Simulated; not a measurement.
# Geometry relaxation of MoSi2

- system: MoSi2 (P6₂22, 9 atoms in the cell)
- method: DFT PBEsol, scalar-relativistic, plane waves, PAW, no spin polarisation

The structure derives from a Materials Project entry. Figures and captions count atoms from 1; the log counts them from 0 in places.

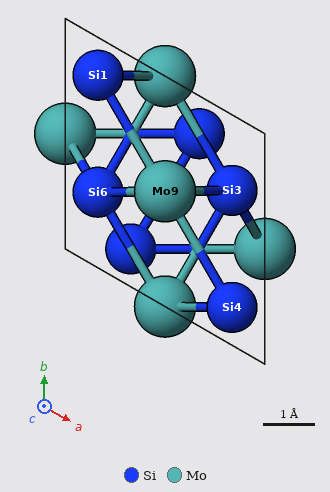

The starting structure (ball-and-stick view of the cell of the calculation, along the c axis; atoms are numbered from 1 in the order of the input). An atom can appear more than once, as a periodic image. Near neighbours in the periodic cell (some may lie outside the picture): Si has 5 Mo at 2.56 to 2.66 Å and 5 Si at 2.55 to 2.66 Å; Mo has 10 Si at 2.56 to 2.66 Å.

**The input**
```yaml
crystal:
  lattice:
    - [4.5744403097, 0.0, 0.0]
    - [-2.2872201549, 3.9615815163, 0.0]
    - [0.0, 0.0, 6.5665744474]
  atoms:
    - { symbol: Si, position: [0.1641675411, 0.8358324589, 0.8333333333] }
    - { symbol: Si, position: [0.3283350822, 0.1641675411, 0.1666666667] }
    - { symbol: Si, position: [0.8358324589, 0.6716649178, 0.5] }
    - { symbol: Si, position: [0.8358324589, 0.1641675411, 0.8333333333] }
    - { symbol: Si, position: [0.6716649178, 0.8358324589, 0.1666666667] }
    - { symbol: Si, position: [0.1641675411, 0.3283350822, 0.5] }
    - { symbol: Mo, position: [0.5, 0.0, 0.5] }
    - { symbol: Mo, position: [0.0, 0.5, 0.1666666667] }
    - { symbol: Mo, position: [0.5, 0.5, 0.8333333333] }
basis:
  ecutwfc: 420
kpoints:
  mp_grid: { grid: [9, 9, 6] }
hamiltonian:
  xc: pbesol
scf:
  occupations: { method: gaussian, width: 0.01 }
output:
  forces: true
  stress: true
  eigenvalues: true
  write_density: true
  write_potential: true
  elf: true
  volumetric_format: npy
relax:
  adjacent_minimum: "off"
  f_tol: 0.005
  max_steps: 80
  cell: { stress_tol: 0.05 }
```

Hardware: 2 threads of Arm Neoverse V1, 112 GiB of memory available, shared host.

Command:
```bash
dft run input.yaml --threads 2 --pin off --max-ram 5120MiB --backend cpu --events-out ev --progress --plain --runs-dir out
```

**Log**
```
Engine: dft, aarch64-unknown-linux-gnu
Pseudopotentials: kind: paw
Pseudopotential: Si, paw, valence charge 4, recommended cutoff 420 eV (normal), Si.paw
Pseudopotential: Mo, paw, valence charge 14, recommended cutoff 420 eV (normal), Mo.paw
Functional definition: PBEsol
  exchange = pbesol_x
  correlation = pbesol_c
Crystal: 9 atoms, lattice volume = 119.000 Å³
Basis set: ecut = 420 eV, 2331 PW (Γ), exchange–correlation on 64×64×90 points (8 copies of the dense FFT grid, shifted against one another)
Bands: 42, of which v1, the nominal top of the filled ones, is band 33 counted from 1 (32 counted from 0)
Symmetry: 12 space group operations
Space group: P6222 (ITA 180), of the structure as read, at distance tolerance 4.9e-5 Å
k-points: 48 of 486 (time reversal used)
Non-local potential: Si, projectors of the file, l = 0: 2, l = 1: 2, l = 2: 2
Non-local potential: Mo, projectors of the file, l = 0: 3, l = 1: 2, l = 2: 2, l = 3: 1
PAW form: soft (Blöchl's): semilocal exchange-correlation on the pseudo side does not see the compensation charge
PAW frozen core: Si, regenerated for the run's functional, and the local potential with it (the file was generated under x = pbe(κ = 0.804, μ = 0.2195149727645171), c = pbe(β = 0.06672455060314922))
PAW frozen core: Mo, regenerated for the run's functional, and the local potential with it (the file was generated under x = pbe(κ = 0.804, μ = 0.2195149727645171), c = pbe(β = 0.06672455060314922))
PAW one-centre angular grid: Si, 110 points (default); XC on 64 Gauss nodes
PAW one-centre angular grid: Mo, 590 points (default); XC on 64 Gauss nodes
Initial density: superposition of atomic densities (neutral atoms: chi_scale 0, normalization atom), corrected by the library's trained network
Initial wavefunctions: pseudopotential atomic-orbital guess
Functional: x = pbesol(κ = 0.804, μ = 0.12345679012345678), c = pbesol(β = 0.046)
SCF iter   1: F=—  HF=-18426.554803 eV  |F-HF|=—  |Δ(HF+E_count)|=         —  Δρ=6.61e-3  dr2=4.22e-2  ethr=1.77e-3  ⟨swp⟩=7.1  Hψ=8675  notcnv=0
preconditioner: auto → Resta (q_TF=auto, 2.473 Å⁻¹)  ε∞=10.2  [insulator: Δε(μ)=0.188 eV  Ē_g=7.261 eV  σ=0.010 eV  W_gap=1.00  n_scr=22 (ndim 8)  ℏωp=22.1 eV  f_vac=0.000  D(μ)=0.00/eV (n_scr^D=0)  ε∞_Penn≈10.2]
SCF iter   2: F=—  HF=-18426.551244 eV  |F-HF|=—  |Δ(HF+E_count)|=   3.56e-3  Δρ=3.47e-3  dr2=8.85e-3  ethr=6.39e-5  ⟨swp⟩=1.9  Hψ=2562  notcnv=0  defer=100
SCF iter   3: F=—  HF=-18426.550185 eV  |F-HF|=—  |Δ(HF+E_count)|=   1.06e-3  Δρ=4.55e-4  dr2=1.87e-4  ethr=1.34e-5  ⟨swp⟩=2.5  Hψ=2942  notcnv=0  defer=133
SCF iter   4: F=—  HF=-18426.550167 eV  |F-HF|=—  |Δ(HF+E_count)|=   1.85e-5  Δρ=5.93e-5  dr2=1.71e-6  ethr=2.84e-7  ⟨swp⟩=2.3  Hψ=2719  notcnv=0  defer=133
SCF iter   5: F=—  HF=-18426.550083 eV  |F-HF|=—  |Δ(HF+E_count)|=   8.37e-5  Δρ=6.98e-6  dr2=2.74e-8  ethr=2.59e-9  ⟨swp⟩=2.4  Hψ=3185  notcnv=0  defer=133
SCF iter   6: F=-18426.550083 eV  HF=-18426.550083 eV  |F-HF|=3.27e-10  |Δ(HF+E_count)|=  1.27e-10  Δρ=8.80e-7  dr2=7.64e-10  ethr=4.15e-11  ⟨swp⟩=10.9  Hψ=11532  notcnv=0
SCF 1 converged in 6 iterations: F = -18426.550083 eV  dr2 = 7.64e-10
  greatest PAW one-centre occupation: 0.999 electrons in one spin orbital (limit 2), on the Mo atom at site 8 (counted from 0), in its partial waves of l = 0
relax step   1: F+E_penalty+E_count = -18426.55008314 eV  Δ(F+E_penalty+E_count) = +0.000e0 eV  max|allowed force component| = 1.060e-3 eV/Å  Δτ_max = 0.0000 Å  P = -0.004 GPa  Ω = 119.000 Å³  (6 SCF iters, dr2 threshold 1.00e-7 eV, accepted)
Initial density: handed on by an earlier stage of this run
Initial wavefunctions: pseudopotential atomic-orbital guess (no wavefunctions were taken with the density)
iter 1 solved again at ethr=2.18e-7 eV; its pass at ethr=3.10e-3 eV (dr2=1.44e-4 eV) is discarded
SCF iter   1: F=—  HF=-18426.550167 eV  |F-HF|=—  |Δ(HF+E_count)|=         —  Δρ=2.25e-6  dr2=6.89e-9  ethr=2.18e-7  ⟨swp⟩=3.4  Hψ=14235  notcnv=0
eigensolver tolerance schedule: the retry pair's looser diagonalisation over-reported the residual by 20868.44 of it (diagonalisation noise at an unbounded share of the residual, at the tolerance the schedule requests for it); recorded, not acted on — ethr = c·dr2/N_el stays at c = 1.0e-1
preconditioner: auto → Resta (q_TF=auto, 2.473 Å⁻¹)  ε∞=10.2  [insulator: Δε(μ)=0.172 eV  Ē_g=7.269 eV  σ=0.010 eV  W_gap=1.00  n_scr=22 (ndim 8)  ℏωp=22.1 eV  f_vac=0.000  D(μ)=0.00/eV (n_scr^D=0)  ε∞_Penn≈10.2]
SCF iter   2: F=—  HF=-18426.550083 eV  |F-HF|=—  |Δ(HF+E_count)|=   8.38e-5  Δρ=9.86e-7  dr2=1.21e-9  ethr=1.04e-11  ⟨swp⟩=3.0  Hψ=4552  notcnv=0
SCF iter   3: F=—  HF=-18426.550083 eV  |F-HF|=—  |Δ(HF+E_count)|=  9.46e-11  Δρ=6.32e-7  dr2=4.31e-10  ethr=1.83e-12  ⟨swp⟩=1.0  Hψ=2016  notcnv=0
iter 4 did not close the SCF: its close was put off for the readings that it lacked (scf_convergence_deferred on its scf_iter line)
SCF iter   4: F=-18426.550083 eV  HF=-18426.550083 eV  |F-HF|=7.28e-11  |Δ(HF+E_count)|=  3.64e-11  Δρ=2.36e-7  dr2=8.74e-11  ethr=1.00e-12  ⟨swp⟩=2.0  Hψ=2673  notcnv=0
iter 5 did not close the SCF: its close was put off for the readings that it lacked (scf_convergence_deferred on its scf_iter line)
SCF iter   5: F=-18426.550083 eV  HF=-18426.550083 eV  |F-HF|=1.46e-11  |Δ(HF+E_count)|=  7.28e-12  Δρ=1.26e-7  dr2=2.05e-11  ethr=1.00e-12  ⟨swp⟩=1.0  Hψ=2016  notcnv=0
iter 6 did not close the SCF: its close was put off for the readings that it lacked (scf_convergence_deferred on its scf_iter line)
SCF iter   6: F=-18426.550083 eV  HF=-18426.550083 eV  |F-HF|=3.64e-12  |Δ(HF+E_count)|=    0.00e0  Δρ=6.80e-8  dr2=5.82e-12  ethr=1.00e-12  ⟨swp⟩=1.0  Hψ=2016  notcnv=0
iter 7 did not close the SCF: its close was put off for the readings that it lacked (scf_convergence_deferred on its scf_iter line)
SCF iter   7: F=-18426.550083 eV  HF=-18426.550083 eV  |F-HF|=0.00e0  |Δ(HF+E_count)|=    0.00e0  Δρ=2.28e-8  dr2=6.15e-13  ethr=1.00e-12  ⟨swp⟩=1.0  Hψ=2016  notcnv=0
SCF iter   8: F=-18426.550083 eV  HF=-18426.550083 eV  |F-HF|=3.64e-12  |Δ(HF+E_count)|=    0.00e0  Δρ=8.43e-10  dr2=1.68e-15  ethr=1.00e-12  ⟨swp⟩=3.0  Hψ=6816  notcnv=0
SCF 2 converged in 8 iterations: F = -18426.550083 eV  dr2 = 1.68e-15
relax step   2: F+E_penalty+E_count = -18426.55008314 eV  Δ(F+E_penalty+E_count) = -2.219e-10 eV  max|allowed force component| = 1.061e-3 eV/Å  Δτ_max = 0.0000 Å  P = -0.004 GPa  Ω = 119.000 Å³  stress off target by 7.14e-3 GPa  SCF on the basis re-selected at this cell (its energy is not comparable with the rows above)  (8 SCF iters)
```

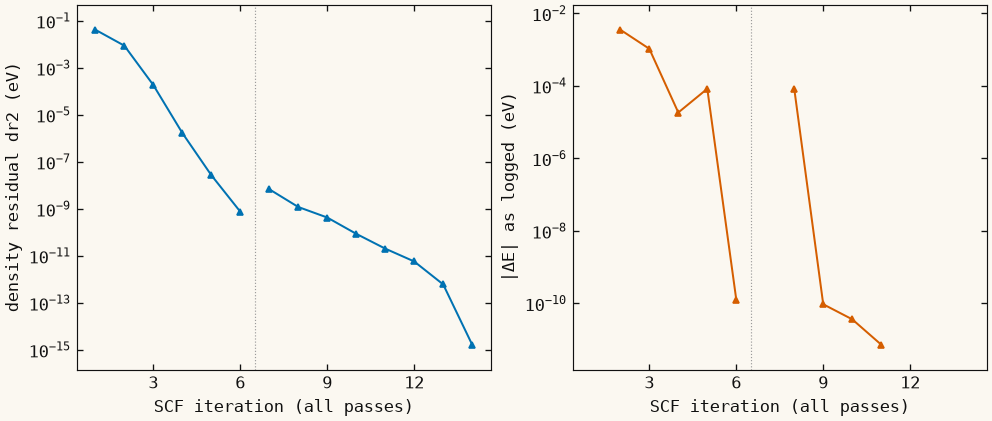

Convergence of the self-consistent field: density residual dr2 and size of the energy change against the SCF iteration. The dotted lines part the SCF passes of the relaxation: geometry steps, rejected trials and re-solves on a re-selected basis. The passes take 6 and 8 iterations.

```
basis re-selected at this cell: Δ(F+E_penalty+E_count) = -2.219e-10 eV, ΔP = -0.000 GPa vs the last step (what re-selecting the basis moved, of the pressure what is left beyond the Pulay correction that the steps carried, after the strain that the cell walked since its last selection, with what the two solves' SCF thresholds leave and, on support functions, any second-order correction that the steps lacked; it is no measure of the basis error at this ecutwfc). This SCF's stress stands 7.14e-3 GPa from its target on what of the cell is left free (relax.cell.stress_tol is 5.00e-2 GPa) and its largest allowed force component is 1.06e-3 eV/Å (relax.f_tol is 5.00e-3 eV/Å): within both
SCF converged after 8 iterations
Free energy (F): -18426.550083 eV
Harris-Foulkes:  -18426.550083 eV  (|F-HF|=3.64e-12)
Internal energy: -18426.550083 eV  (E = F + TS)
E sigma→0 (E₀):  -18426.550083 eV
Fermi energy:    16.717434 eV
--- Per-component energies (eV) ---
  E_band       = -124.674144
  E_kinetic    = 1598.661344
  E_local      = -3416.816497  (includes V_loc(G=0)·N_el)
  E_nonlocal   = 585.378701
  E_hartree    = 1273.533998
  E_xc         = -891.434735
  E_vxc        = -987.786100  (∫ρ·V_xc dr)
  E_paw        = -12425.609401  (= ΣΔE_a)
  E_vpaw       = -451.179686  (= ΣTr[D̂ρ^β])
  E_aug_tail   = 0.000101  (compensation charges beyond the density's cutoff)
  E_ewald      = -5151.080856
  E_core_change = 0.817262  (= ΣΔE_core)
  E_smearing   = -0.000000  (= −TS)
  E_closure    = 0.000000  (closes the sum)
  Σ components = -18426.550083   (vs F -18426.550083, Δ=0.00e0)
--- Forces (eV/Å), atoms counted from 1 ---
  atom   1  Si     0.00091917    -0.00053068     0.00000000
  atom   2  Si     0.00091917     0.00053068     0.00000000
  atom   3  Si     0.00000000    -0.00106137     0.00000000
  atom   4  Si    -0.00091917     0.00053068     0.00000000
  atom   5  Si    -0.00091917    -0.00053068     0.00000000
  atom   6  Si    -0.00000000     0.00106137     0.00000000
  atom   7  Mo    -0.00000000     0.00000000     0.00000000
  atom   8  Mo     0.00000000    -0.00000000    -0.00000000
  atom   9  Mo    -0.00000000     0.00000000    -0.00000000
  max |Σ_I F_I| component: 1.68e-16 eV/Å
--- Stress (GPa, compression-positive) ---
       -0.007140       0.000000      -0.000000
       -0.000000      -0.007140      -0.000000
       -0.000000      -0.000000       0.002200
  P = ⅓ Tr σ = -0.0040 GPa (-0.040 kbar)
--- Band table (eV; the first three rows and the last of 48) ---
  k-point 0: bands = ["-44.3484", "-44.3168", "-44.3168", "-18.6264", "-18.6238", "-18.6238", "-18.6123", "-18.6123", "-18.5220", "-18.4628", "-18.4628", "-18.4450", "2.5808", "5.6787", "5.6787", "9.3292", "10.0471", "10.0471", "10.6123", "10.6123", "11.4240", "11.7108", "11.7108", "12.0434", "12.9733", "12.9733", "13.4104", "13.4104", "13.6489", "13.6489", "13.9519", "14.5670", "15.8500", "18.6990", "19.0700", "19.0700", "19.2026", "19.2136", "19.4680", "19.4680", "19.7102", "19.7102"]
  k-point 1: bands = ["-44.3471", "-44.3236", "-44.3112", "-18.6527", "-18.6224", "-18.6203", "-18.6038", "-18.5874", "-18.5232", "-18.4878", "-18.4528", "-18.4413", "2.6840", "4.8702", "6.4819", "9.4120", "9.9168", "10.3065", "10.3402", "10.9421", "10.9616", "11.4399", "11.5906", "11.7989", "13.2307", "13.2437", "13.2614", "13.6609", "13.6923", "13.7475", "14.0757", "14.6233", "16.0718", "18.7841", "18.8553", "19.1136", "19.1560", "19.2348", "19.2434", "19.2497", "19.5843", "19.7215"]
  k-point 2: bands = ["-44.3435", "-44.3309", "-44.3076", "-18.6710", "-18.6257", "-18.6123", "-18.5986", "-18.5471", "-18.5251", "-18.5102", "-18.4749", "-18.4268", "2.9881", "4.1173", "7.2057", "9.6449", "9.7525", "9.9759", "10.1646", "11.0566", "11.1920", "11.2537", "11.2947", "11.4680", "13.0469", "13.1258", "13.2609", "13.3757", "14.0222", "14.4496", "14.5861", "14.8907", "16.3349", "18.7570", "18.7692", "18.8324", "19.1791", "19.2475", "19.3154", "19.3738", "19.4026", "19.5225"]
  k-point 47: bands = ["-44.3373", "-44.3219", "-44.3219", "-18.6716", "-18.6619", "-18.6619", "-18.5724", "-18.5724", "-18.5492", "-18.4607", "-18.4607", "-18.4208", "5.6081", "5.6081", "5.8821", "6.9832", "6.9832", "8.3381", "10.6064", "10.8262", "10.8262", "11.6555", "12.7932", "12.7932", "13.3507", "13.3507", "13.4337", "13.5047", "14.7976", "14.7976", "15.1690", "15.1690", "16.0762", "17.2953", "17.8816", "17.8816", "18.5171", "18.5171", "18.6960", "18.9319", "18.9319", "19.9778"]
--- Relaxed structure (1 steps of the walk, 1 accepted, 1 SCFs on fresh bases) ---
  F+E_penalty+E_count = -18426.55008314 eV   max|allowed force component| = 1.061e-3 eV/Å   (the final SCF, on the basis selected at the relaxed cell)
  cell:  # Å, volume = 118.9996 Å³
    - [4.57444030970245, 2.886772690405756e-11, 0.0]
    - [-2.287220154876225, 3.9615815162834433, 0.0]
    - [0.0, 0.0, 6.5665744474]
  atoms:
    - { symbol: Si, position: [0.16416754110000004, 0.8358324589000001, 0.8333333333333334] }
    - { symbol: Si, position: [0.32833508219999996, 0.1641675411, 0.16666666666666669] }
    - { symbol: Si, position: [0.8358324589000001, 0.6716649178000001, 0.5] }
    - { symbol: Si, position: [0.8358324589, 0.16416754110000004, 0.8333333333333334] }
    - { symbol: Si, position: [0.6716649178, 0.8358324589, 0.16666666666666669] }
    - { symbol: Si, position: [0.16416754109999998, 0.3283350822, 0.5] }
    - { symbol: Mo, position: [0.49999999999999994, -8.077935669463161e-28, 0.5] }
    - { symbol: Mo, position: [0.0, 0.5, 0.16666666666666669] }
    - { symbol: Mo, position: [0.5, 0.5, 0.8333333333333334] }
```

**Trajectory as extended XYZ (Å, eV, eV/Å), 2 frames, from step=1 to step=2**
```
9
Lattice="4.5744 0.0000 0.0000 -2.2872 3.9616 0.0000 0.0000 0.0000 6.5666" Properties=species:S:1:pos:R:3:forces:R:3 step=1 energy=-18426.55008 pressure_GPa=-0.00
Si   -1.1608    3.3112    5.4721    0.0009  -0.0005   0.0000
Si    1.1265    0.6504    1.0944    0.0009   0.0005   0.0000
Si    2.2872    2.6609    3.2833    0.0000  -0.0011   0.0000
Si    3.4480    0.6504    5.4721   -0.0009   0.0005   0.0000
Si    1.1608    3.3112    1.0944   -0.0009  -0.0005   0.0000
Si    0.0000    1.3007    3.2833    0.0000   0.0011   0.0000
Mo    2.2872    0.0000    3.2833    0.0000   0.0000   0.0000
Mo   -1.1436    1.9808    1.0944    0.0000   0.0000   0.0000
Mo    1.1436    1.9808    5.4721    0.0000   0.0000   0.0000
9
Lattice="4.5744 0.0000 0.0000 -2.2872 3.9616 0.0000 0.0000 0.0000 6.5666" Properties=species:S:1:pos:R:3:forces:R:3 step=2 energy=-18426.55008 pressure_GPa=-0.00
Si   -1.1608    3.3112    5.4721    0.0009  -0.0005   0.0000
Si    1.1265    0.6504    1.0944    0.0009   0.0005   0.0000
Si    2.2872    2.6609    3.2833    0.0000  -0.0011   0.0000
Si    3.4480    0.6504    5.4721   -0.0009   0.0005   0.0000
Si    1.1608    3.3112    1.0944   -0.0009  -0.0005   0.0000
Si    0.0000    1.3007    3.2833    0.0000   0.0011   0.0000
Mo    2.2872    0.0000    3.2833    0.0000   0.0000   0.0000
Mo   -1.1436    1.9808    1.0944    0.0000   0.0000   0.0000
Mo    1.1436    1.9808    5.4721    0.0000   0.0000   0.0000
```

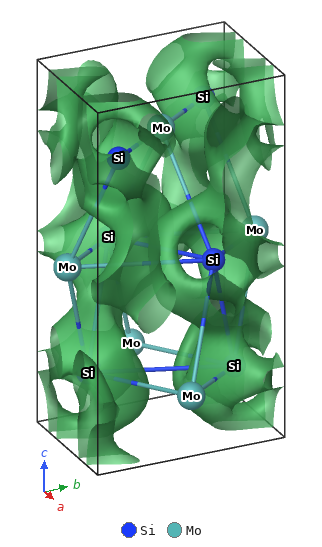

Isosurface of the ELF at 0.6 (green), seen slightly off an axis. Only the valence region is drawn (cores and ρ < 0.01 e/Å³ removed). Sticks mark near contacts. The outline is the cell set on symmetry axes. Values along the shortest contacts: Si–Si (2.55 Å): the ELF peaks at about 0.70 between the atoms. Si–Mo (2.56 Å): the ELF is about 0.40 at the midpoint. The fields are those of the smooth PAW valence density.

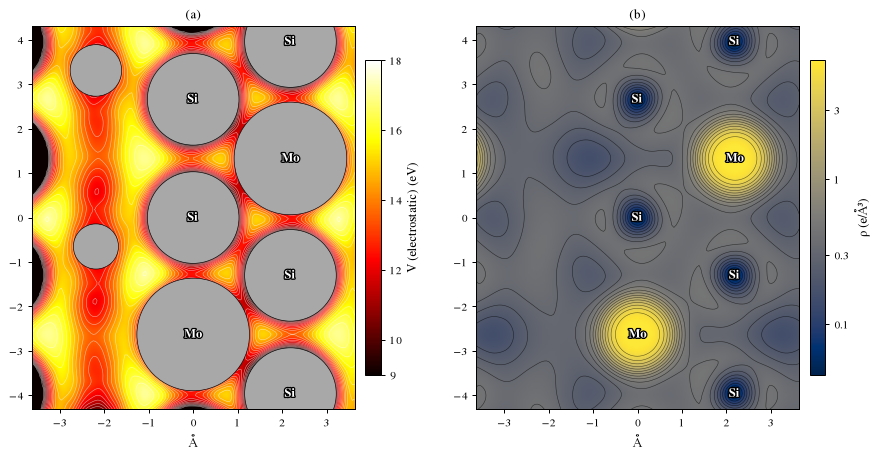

(a) electrostatic potential energy of an electron; (b) valence electron density on the (110) plane of the conventional cell. Grey discs, where drawn, cover atomic cores. Atoms in the plane: Si and Mo. Si–Si (2.55 Å): ρ at the midpoint is about 0.38 e/Å³, a local maximum along the line. Si–Mo (2.56 Å): the density is about 0.43 e/Å³ at the midpoint. Si–Mo (2.63 Å): ρ is about 0.39 e/Å³ halfway. Si–Si (2.66 Å): ρ is about 0.3 e/Å³ halfway. Away from the nuclei the density in this plane falls to 0.16 e/Å³ at its lowest. Outside the cores the potential energy rises away from the atoms and is highest about 1.7 Å from the nearest atoms; outside the discs it spans about 8 eV, and its zero is arbitrary.

**Results in brief**

- outcome: converged
- space group (tolerance 0.01 Å): P6₂22 (180)
- electrons treated: 66
- free energy: −18426.5501 eV
- Fermi energy: 16.717 eV
- gap on the k-point mesh: 0.17 eV
- pressure: 0.00 GPa
- final volume: 119.00 Å³
- largest force (length of the vector) at the end: 0.001 eV/Å
- final cell: a = 4.574 Å, b = 4.574 Å, c = 6.567 Å, α = 90.00°, β = 90.00°, γ = 120.00°
- wall time: 36 s (CPU time 71 s)
- peak memory: 0.48 GiB
